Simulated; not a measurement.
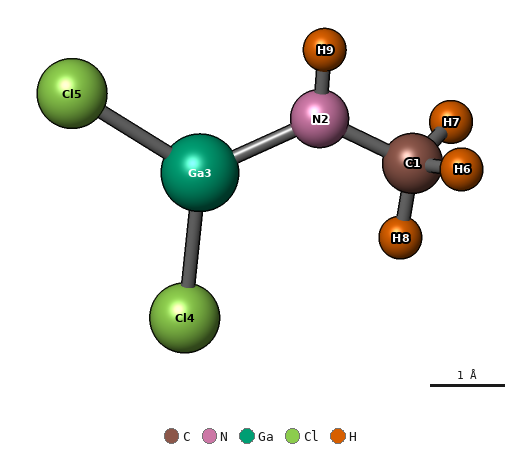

Figure 1. The input geometry (ball-and-stick view, seen at an oblique angle; atoms are numbered from 1 in the order of the input). Sticks mark near contacts. Bond lengths as drawn: Cl–Ga 2.13 Å, C–H 1.09 to 1.10 Å, C–N 1.45 Å, Ga–N 1.79 Å and H–N 1.01 Å.

## Single-point calculation of CH$_{4}$Cl$_{2}$GaN

System: CH$_{4}$Cl$_{2}$GaN, SMILES C[NH][Ga]([Cl])[Cl].
Method: RKS wB97M-V/aug-cc-pVDZ.

Some settings of this run were made unusual or wrong on purpose. The geometry comes from this level: PBE0-D4/def2-TZVP. Figures and captions count atoms from 1; the log counts them from 0 in places.

### Log
```
Functional definition: wB97M-V
  name "wB97M-V"
  cite "Mardirossian & Head-Gordon, J. Chem. Phys. 144, 214110 (2016) doi:10.1063/1.4952647"
  cite "Becke, J. Chem. Phys. 107, 8554 (1997) doi:10.1063/1.475007"
  cite "Vydrov & Van Voorhis, J. Chem. Phys. 133, 244103 (2010) doi:10.1063/1.3521275"
  # Of w^i u^j: cxij and so on, Table III.
  parameter omega = 0.3/bohr
  parameter cx = 0.15
  parameter cx01 = 1.007
  parameter cx10 = 0.259
  parameter css00 = 0.443
  parameter css04 = -1.437
  parameter css10 = -4.535
  parameter css20 = -3.390
  parameter css43 = 4.278
  parameter cos00 = 1.000
  parameter cos10 = 1.358
  parameter cos20 = 2.924
  parameter cos21 = -8.812
  parameter cos60 = -1.390
  parameter cos61 = 9.142
  parameter b = 6.0
  parameter c = 0.01
  gx(w, u) = 1 - cx + cx01*u + cx10*w
  gss(w, u) = css00 + css04*u^4 + css10*w + css20*w^2 + css43*w^4*u^3
  gos(w, u) = cos00 + cos10*w + (cos20 + cos21*u)*w^2 + (cos60 + cos61*u)*w^6
  exchange = spin_sum(e_x_unif_sr(omega)*gx(b97_w, b97_u_x)) + cx*exact_x_sr(omega) + exact_x_lr(omega)
  correlation = spin_sum(e_c_pw_mod_same_spin*gss(b97_w, b97_u_same))
      + integral(e_c_pw_mod_opposite_spin*gos(b97_w_opposite, b97_u_opposite)) + vv10(b, c)
1744 factors; integrals over basis functions are off by at most 7.5e-4 eV
609 factors; integrals over basis functions are off by at most 1.6e-5 eV
mean field evaluation 1: about -80007.1264 eV, gradient 5.4e1 eV
mean field evaluation 2: about -80005.6854 eV, gradient 6.1e1 eV
mean field evaluation 4: about -80013.7029 eV, gradient 2.2e0 eV
mean field evaluation 8: about -80002.7184 eV, gradient 1.3e1 eV
mean field evaluation 16: about -80003.0660 eV, gradient 5.9e-4 eV
mean field -80003.06601298 eV, -2940.0584479513 hartree, gradient 5.1e-5 eV, S^2 0.000000; 0 other end points of the search recorded, 0 dependent functions left out
the calculation of the forces begins
reference -80003.06630756 eV, -2940.0584587766 hartree; 41, 41 occupied and 131, 131 virtual orbitals, 1744 factors
Total energy: -80003.06630756 eV, -2940.0584587766 hartree
Atom 0 at    -0.289405    -1.201572     0.533740 Å, force     1.611574     3.331625     0.981970 eV/Å
Atom 1 at     0.227429     0.148679     0.552484 Å, force    -0.631185    -4.396878     3.327287 eV/Å
Atom 2 at     0.245869     1.312112    -0.810688 Å, force    -0.265890    -1.212496     0.612879 eV/Å
Atom 3 at    -0.552261     0.750967    -2.700579 Å, force    -2.196727    -3.268543    -3.100447 eV/Å
Atom 4 at     1.058804     3.260207    -0.565569 Å, force     2.351834     3.805474     2.953044 eV/Å
Atom 5 at    -1.102895    -1.337249     1.254943 Å, force     1.868101     0.723712    -1.787911 eV/Å
Atom 6 at     0.488956    -1.940254     0.754873 Å, force    -1.627699     2.065662    -0.697445 eV/Å
Atom 7 at    -0.688072    -1.433455    -0.455522 Å, force     0.559169     0.293062     1.462058 eV/Å
Atom 8 at     0.611566     0.440565     1.436318 Å, force    -1.669176    -1.341618    -3.751436 eV/Å
Dipole moment:    -0.027497    -0.493706     0.513649 e Å
```

This output came from the following input.

### Input file
```yaml
crystal:
  periodic: [false, false, false]
  atoms:
    - {symbol: C, position_ang: [-0.289405, -1.201572, 0.533740]}
    - {symbol: N, position_ang: [0.227429, 0.148679, 0.552484]}
    - {symbol: Ga, position_ang: [0.245869, 1.312112, -0.810688]}
    - {symbol: Cl, position_ang: [-0.552261, 0.750967, -2.700579]}
    - {symbol: Cl, position_ang: [1.058804, 3.260207, -0.565569]}
    - {symbol: H, position_ang: [-1.102895, -1.337249, 1.254943]}
    - {symbol: H, position_ang: [0.488956, -1.940254, 0.754873]}
    - {symbol: H, position_ang: [-0.688072, -1.433455, -0.455522]}
    - {symbol: H, position_ang: [0.611566, 0.440565, 1.436318]}
basis:
  gaussian: {orbitals: aug-cc-pVDZ, final_grid: {core_spheres: 1, valence_spheres: 1, degree: 5}}
hamiltonian: {xc: {name: wB97M-V}}
output: {forces: true}
```

Run as:
```bash
dft run in.yaml --threads 4 --pin off --events-out ev --progress --plain --max-ram 10444MiB
```

### Outcome

```tsv
quantity	value
outcome	converged
total energy	−80003.0663 eV
SCF solution under orbital rotations	stable
largest force (length of the vector)	5.550 eV/Å
dipole moment	3.42 D
hardware	4 threads of Arm Neoverse V2, 23 GiB of memory available, shared host
wall time	10 s (CPU time 37 s)
peak memory	0.8 GiB
```

The input was spoiled on purpose: grid. The program still converged, but the numbers can't be taken as results for the intended system.
